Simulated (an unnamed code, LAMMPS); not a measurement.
**Elastic response of glassy 63SiO2-14B2O3-11Na2O-11CaO (mol %) (111 atoms)**

How stiff is glassy 63SiO2-14B2O3-11Na2O-11CaO (mol %) (111 atoms), and how do its levels respond to strain?

Method: Kohn-Sham DFT, PBE, PAW (set soft_2), plane waves, in the unnamed code.

## 1. The structure

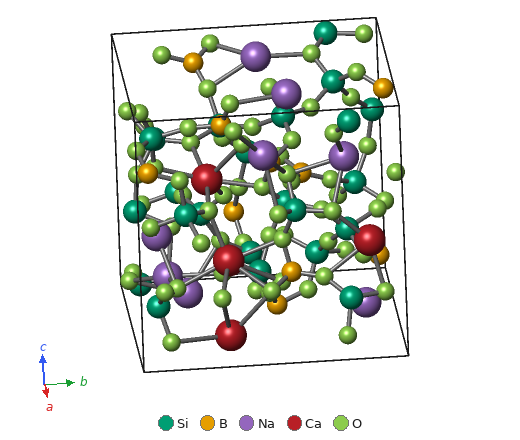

Start, viewed slightly off an axis; silicon teal, boron orange, sodium purple, calcium red, oxygen green. Bonds to atoms that aren't drawn are left out. Some periodic images of atoms are drawn too.

The cell holds 111 atoms: 22 Si, 10 B, 8 Na, 4 Ca and 67 O. Cell: a = 11.311 Å, b = 11.311 Å, c = 11.311 Å, α = 90.0°, β = 90.0°, γ = 90.0°. 111 atoms (22 Si, 10 B, 8 Na, 4 Ca, 67 O) placed at random at 2.33 g/cm³, melted at 3000 K for 20 ps at fixed volume with the Buckingham and Coulomb pair potential of Guillot and Sator (Geochim. Cosmochim. Acta 71, 1249 (2007)) with the boron terms of Wang et al. (J. Non-Cryst. Solids 498, 294 (2018)). Quenched from 3000 K to 300 K at 30 K/ps and fixed volume, held 10 ps at zero pressure.

Limits known from the start: The quench rate of 30 K/ps is orders of magnitude faster than experiment, which tends to freeze in extra defects. The network of bonds at the start is that of the classical potential that made the cell, and needn't be the one that DFT or experiment would give. Sampling is at Γ alone.

## 2. Single point at the start

A single point comes first, to see the forces before anything moves.

Contents of input.yaml:

```yaml
crystal:
  lattice:
    - [11.31115, 0.0, 0.0]
    - [0.0, 11.31115, 0.0]
    - [0.0, 0.0, 11.31115]
  atoms:
    - { symbol: Si, position: [0.31972, 0.72005, 0.1937] }
    - { symbol: Si, position: [0.93183, 0.79786, 0.22218] }
    - { symbol: Si, position: [0.99718, 0.8081, 0.9501] }
    - { symbol: Si, position: [0.06293, 0.96813, 0.65726] }
    - { symbol: Si, position: [0.40419, 0.60529, 0.77546] }
    - { symbol: Si, position: [0.52773, 0.82177, 0.3542] }
    - { symbol: Si, position: [0.56864, 0.48239, 0.21968] }
    - { symbol: Si, position: [0.83052, 0.19276, 0.5563] }
    - { symbol: Si, position: [0.81792, 0.60609, 0.545] }
    - { symbol: Si, position: [0.13921, 0.88611, 0.39891] }
    - { symbol: Si, position: [0.07121, 0.48925, 0.52331] }
    - { symbol: Si, position: [0.6042, 0.08929, 0.78847] }
    - { symbol: Si, position: [0.03206, 0.22096, 0.36608] }
    - { symbol: Si, position: [0.30237, 0.28869, 0.36903] }
    - { symbol: Si, position: [0.22713, 0.47679, 0.17474] }
    - { symbol: Si, position: [0.22984, 0.81181, 0.83768] }
    - { symbol: Si, position: [0.27224, 0.12549, 0.6682] }
    - { symbol: Si, position: [0.05596, 0.06865, 0.01476] }
    - { symbol: Si, position: [0.24129, 0.37748, 0.69445] }
    - { symbol: Si, position: [0.89136, 0.07239, 0.22036] }
    - { symbol: Si, position: [0.34552, 0.03743, 0.40999] }
    - { symbol: Si, position: [0.50038, 0.59476, 0.46604] }
    - { symbol: B, position: [0.25742, 0.95924, 0.14541] }
    - { symbol: B, position: [0.40041, 0.55688, 0.0239] }
    - { symbol: B, position: [0.38918, 0.98784, 0.85579] }
    - { symbol: B, position: [0.61417, 0.5355, 0.66914] }
    - { symbol: B, position: [0.08546, 0.29731, 0.89607] }
    - { symbol: B, position: [0.84045, 0.05483, 0.7353] }
    - { symbol: B, position: [0.25374, 0.67729, 0.491] }
    - { symbol: B, position: [0.64076, 0.35234, 0.83879] }
    - { symbol: B, position: [0.00567, 0.43544, 0.26399] }
    - { symbol: B, position: [0.80041, 0.58676, 0.29349] }
    - { symbol: Na, position: [0.88009, 0.4889, 0.79263] }
    - { symbol: Na, position: [0.33471, 0.22657, 0.06776] }
    - { symbol: Na, position: [0.52575, 0.88313, 0.05455] }
    - { symbol: Na, position: [0.67854, 0.60055, 0.96] }
    - { symbol: Na, position: [0.62611, 0.0954, 0.40706] }
    - { symbol: Na, position: [0.5476, 0.13776, 0.21503] }
    - { symbol: Na, position: [0.1258, 0.53124, 0.919] }
    - { symbol: Na, position: [0.75311, 0.80293, 0.72326] }
    - { symbol: Ca, position: [0.82279, 0.88348, 0.40776] }
    - { symbol: Ca, position: [0.75919, 0.35351, 0.33889] }
    - { symbol: Ca, position: [0.85064, 0.34442, 0.07274] }
    - { symbol: Ca, position: [0.52514, 0.29968, 0.58368] }
    - { symbol: O, position: [0.77635, 0.15397, 0.24714] }
    - { symbol: O, position: [0.32153, 0.49482, 0.71009] }
    - { symbol: O, position: [0.70175, 0.55521, 0.22146] }
    - { symbol: O, position: [0.09472, 0.17951, 0.93782] }
    - { symbol: O, position: [0.16699, 0.03476, 0.10243] }
    - { symbol: O, position: [0.22952, 0.78906, 0.44859] }
    - { symbol: O, position: [0.31716, 0.71706, 0.77129] }
    - { symbol: O, position: [0.07021, 0.94488, 0.51605] }
    - { symbol: O, position: [0.31933, 0.25944, 0.66231] }
    - { symbol: O, position: [0.84106, 0.70559, 0.28112] }
    - { symbol: O, position: [0.97368, 0.30858, 0.26539] }
    - { symbol: O, position: [0.14444, 0.88354, 0.74026] }
    - { symbol: O, position: [0.69967, 0.38453, 0.94237] }
    - { symbol: O, position: [0.43554, 0.55603, 0.90498] }
    - { symbol: O, position: [0.45785, 0.94451, 0.40162] }
    - { symbol: O, position: [0.08359, 0.46225, 0.16475] }
    - { symbol: O, position: [0.12494, 0.74215, 0.91728] }
    - { symbol: O, position: [0.94124, 0.53352, 0.57611] }
    - { symbol: O, position: [0.36839, 0.62999, 0.50038] }
    - { symbol: O, position: [0.42966, 0.75611, 0.27363] }
    - { symbol: O, position: [0.55551, 0.10102, 0.65485] }
    - { symbol: O, position: [0.73274, 0.02241, 0.78987] }
    - { symbol: O, position: [0.1713, 0.34173, 0.81993] }
    - { symbol: O, position: [0.00251, 0.0897, 0.31401] }
    - { symbol: O, position: [0.60626, 0.23177, 0.8235] }
    - { symbol: O, position: [0.89644, 0.50151, 0.25555] }
    - { symbol: O, position: [0.5314, 0.62584, 0.72239] }
    - { symbol: O, position: [0.38658, 0.17046, 0.35565] }
    - { symbol: O, position: [0.1288, 0.10219, 0.67014] }
    - { symbol: O, position: [0.26883, 0.36128, 0.24594] }
    - { symbol: O, position: [0.29204, 0.4886, 0.04687] }
    - { symbol: O, position: [0.89453, 0.75729, 0.86892] }
    - { symbol: O, position: [0.17382, 0.23301, 0.40076] }
    - { symbol: O, position: [0.06497, 0.45398, 0.38193] }
    [... 27 atom lines left out ...]
    - { symbol: O, position: [0.36228, 0.37259, 0.45909] }
    - { symbol: O, position: [0.01554, 0.95126, 0.94413] }
    - { symbol: O, position: [0.73062, 0.28709, 0.53177] }
    - { symbol: O, position: [0.32578, 0.89496, 0.90414] }
    - { symbol: O, position: [0.32369, 0.06985, 0.79328] }
    - { symbol: O, position: [0.04008, 0.82826, 0.31586] }
kpoints:
  mp_grid: { grid: [1, 1, 1] }
hamiltonian:
  xc: pbe
scf:
  occupations: { method: gaussian, width: 0.025 }
output:
  forces: true
```

Launch:

```console
$ dft run input.yaml --threads 4 --pin off --max-ram 8192MiB --backend cpu --events-out ev --progress --plain --runs-dir out
```

Numbers of over 12 decimals in the logs are rounded to 6 here.

Log:

```text
Engine: dft, x86_64-unknown-linux-gnu
Pseudopotentials: kind: paw
Pseudopotential: Si, paw, valence charge 4, recommended cutoff 420 eV (normal), Si.paw
Pseudopotential: B, paw, valence charge 3, recommended cutoff 420 eV (normal), B.paw
Pseudopotential: Na, paw, valence charge 9, recommended cutoff 420 eV (normal), Na.paw
Pseudopotential: Ca, paw, valence charge 10, recommended cutoff 420 eV (normal), Ca.paw
Pseudopotential: O, paw, valence charge 6, recommended cutoff 420 eV (normal), O.paw
[... 5 lines on functional and potentials left out ...]
Crystal: 111 atoms, lattice volume = 1447.172 Å³
Basis set: ecut = 420 eV, 28353 PW (Γ), exchange–correlation on 160×160×160 points (8 copies of the dense FFT grid, shifted against one another)
Bands: 427, of which v1, the nominal top of the filled ones, is band 316 counted from 1 (315 counted from 0)
Symmetry: 1 space group operations
Space group: P1 (ITA 1), of the structure as read, at distance tolerance 1.1e-4 Å
k-points: 1
[... 11 lines on functional and potentials left out ...]
Initial density: superposition of atomic densities (neutral atoms: chi_scale 0, normalization atom), corrected by the library's trained network
Initial wavefunctions: pseudopotential atomic-orbital guess
Functional: x = pbe(κ = 0.804, μ = 0.219515), c = pbe(β = 0.066725)
SCF iter   1: F=—  HF=-72833.449940 eV  |F-HF|=—  |Δ(HF+E_count)|=         —  Δρ=2.33e-3  dr2=1.04e-1  ethr=1.77e-3  ⟨swp⟩=7.0  Hψ=2068  notcnv=0  defer=86
preconditioner: auto → Resta (q_TF=auto, 2.376 Å⁻¹)  ε∞=3.0  [insulator: Δε(μ)=3.031 eV  Ē_g=17.049 eV  σ=0.025 eV  W_gap=1.00  n_scr=340 (ndim 8)  ℏωp=24.1 eV  f_vac=0.160  D(μ)=0.00/eV (n_scr^D=0)  ε∞_Penn≈3.0]
SCF iter   2: F=—  HF=-72833.448012 eV  |F-HF|=—  |Δ(HF+E_count)|=   1.93e-3  Δρ=1.26e-3  dr2=2.58e-2  ethr=1.64e-5  ⟨swp⟩=2.0  Hψ=697  notcnv=0  defer=104
SCF iter   3: F=—  HF=-72833.451154 eV  |F-HF|=—  |Δ(HF+E_count)|=   3.14e-3  Δρ=6.05e-4  dr2=7.22e-3  ethr=4.09e-6  ⟨swp⟩=2.0  Hψ=540  notcnv=0  defer=43
automatic band count: iteration 3 solves 366 bands in place of 427: the levels show a gap, and the empty bands left out lie too high to hold charge; the band table lists the bands solved (type scf.n_extra_bands for more)
SCF iter   4: F=—  HF=-72833.450937 eV  |F-HF|=—  |Δ(HF+E_count)|=   2.17e-4  Δρ=1.87e-4  dr2=7.70e-4  ethr=1.14e-6  ⟨swp⟩=2.0  Hψ=541  notcnv=0  defer=43
SCF iter   5: F=—  HF=-72833.451049 eV  |F-HF|=—  |Δ(HF+E_count)|=   1.12e-4  Δρ=1.31e-4  dr2=2.46e-4  ethr=1.22e-7  ⟨swp⟩=2.0  Hψ=624  notcnv=0  defer=43
SCF iter   6: F=—  HF=-72833.451055 eV  |F-HF|=—  |Δ(HF+E_count)|=   5.38e-6  Δρ=4.18e-5  dr2=3.24e-5  ethr=3.89e-8  ⟨swp⟩=2.0  Hψ=534  notcnv=0  defer=43
SCF iter   7: F=—  HF=-72833.448765 eV  |F-HF|=—  |Δ(HF+E_count)|=   2.29e-3  Δρ=1.56e-5  dr2=4.84e-6  ethr=5.13e-9  ⟨swp⟩=2.0  Hψ=681  notcnv=0  defer=43
SCF iter   8: F=—  HF=-72833.448769 eV  |F-HF|=—  |Δ(HF+E_count)|=   3.59e-6  Δρ=1.18e-5  dr2=1.83e-6  ethr=7.66e-10  ⟨swp⟩=2.0  Hψ=624  notcnv=0  defer=43
SCF iter   9: F=—  HF=-72833.448769 eV  |F-HF|=—  |Δ(HF+E_count)|=   1.64e-9  Δρ=3.04e-6  dr2=1.62e-7  ethr=2.90e-10  ⟨swp⟩=2.0  Hψ=553  notcnv=0  defer=43
SCF iter  10: F=-72833.448769 eV  HF=-72833.448769 eV  |F-HF|=1.87e-8  |Δ(HF+E_count)|=   1.30e-7  Δρ=2.06e-6  dr2=5.47e-8  ethr=1.58e-11  ⟨swp⟩=5.0  Hψ=1209  notcnv=0
SCF 1 converged in 10 iterations: F = -72833.448769 eV  dr2 = 5.47e-8
  greatest PAW one-centre occupation: 0.999 electrons in one spin orbital (limit 2), on the Na atom at site 38 (counted from 0), in its partial waves of l = 0
SCF converged after 10 iterations
Free energy (F): -72833.448769 eV
Harris-Foulkes:  -72833.448769 eV  (|F-HF|=1.87e-8)
Internal energy: -72833.448769 eV  (E = F + TS)
E sigma→0 (E₀):  -72833.448769 eV
Fermi energy:    5.388440 eV
--- Per-component energies (eV) ---
  E_band       = -4438.438700
  E_kinetic    = 15464.678519
  E_local      = -49871.249057  (includes V_loc(G=0)·N_el)
  E_nonlocal   = 5033.265592
  E_hartree    = 18452.398942
  E_xc         = -7375.612509
  E_vxc        = -8852.049858  (∫ρ·V_xc dr)
  E_paw        = -28254.122267  (= ΣΔE_a)
  E_vpaw       = -3118.047034  (= ΣTr[D̂ρ^β])
  E_aug_tail   = 0.170374  (compensation charges beyond the density's cutoff)
  E_ewald      = -26282.978364
  E_smearing   = -0.000000  (= −TS)
  E_closure    = -0.000000  (closes the sum)
  Σ components = -72833.448769   (vs F -72833.448769, Δ=0.00e0)
--- Forces (eV/Å), atoms counted from 1 ---
  atom   1  Si    -0.68905749     0.14552660    -1.90880546
  atom   2  Si     1.55631627    -0.11026796    -1.79452607
  atom   3  Si    -1.26044288    -0.59259098    -0.46171023
  atom   4  Si     1.72124053     1.68649487    -0.02747626
  atom   5  Si    -1.51314662    -2.45030977     0.15663179
  atom   6  Si     0.21566938     1.51924751    -0.87378533
  atom   7  Si     0.36242131     1.01273413     0.44118138
  atom   8  Si     0.08379808    -2.48332474    -1.16719753
  atom   9  Si     1.93915739     2.53606016    -1.22727981
  atom  10  Si    -0.48051873     0.58318334     1.57058437
  atom  11  Si    -0.21759086     2.57006976    -2.90628516
  atom  12  Si    -1.29012179     2.29098362    -3.67475739
  atom  13  Si     0.57097587     0.20114535     1.20283220
  atom  14  Si    -0.82542662     1.91793417     0.13650981
[...]
atom 110  O      0.25355170    -0.00259031    -0.31417200
  atom 111  O     -0.81361929    -0.49529889    -0.26634160
  max |Σ_I F_I| component: 9.63e-5 eV/Å
```

It took 9.4 s on 4 threads of Intel Xeon Platinum 8488C (Sapphire Rapids), shared host; peak memory 2.1 GiB; 35 s of CPU time.

Reading the cycles: dr2 is the Hartree energy of the density residual (eV), the measure of convergence; HF is the Harris–Foulkes estimate of the energy, which meets the free energy F at convergence.

The r.m.s. force at the start is 1.0 eV/Å.

[end of part 1 of 4]

[Logs are printed without paths, hosts, clocks, repeated set-up lines and the standing remarks that a program may print on its own settings, such as how far it seeks lower states.]

[Hosts, paths, dates, database ids (printed as entryN), source tags and the programs' standing remarks are cut or masked in the printed files.]
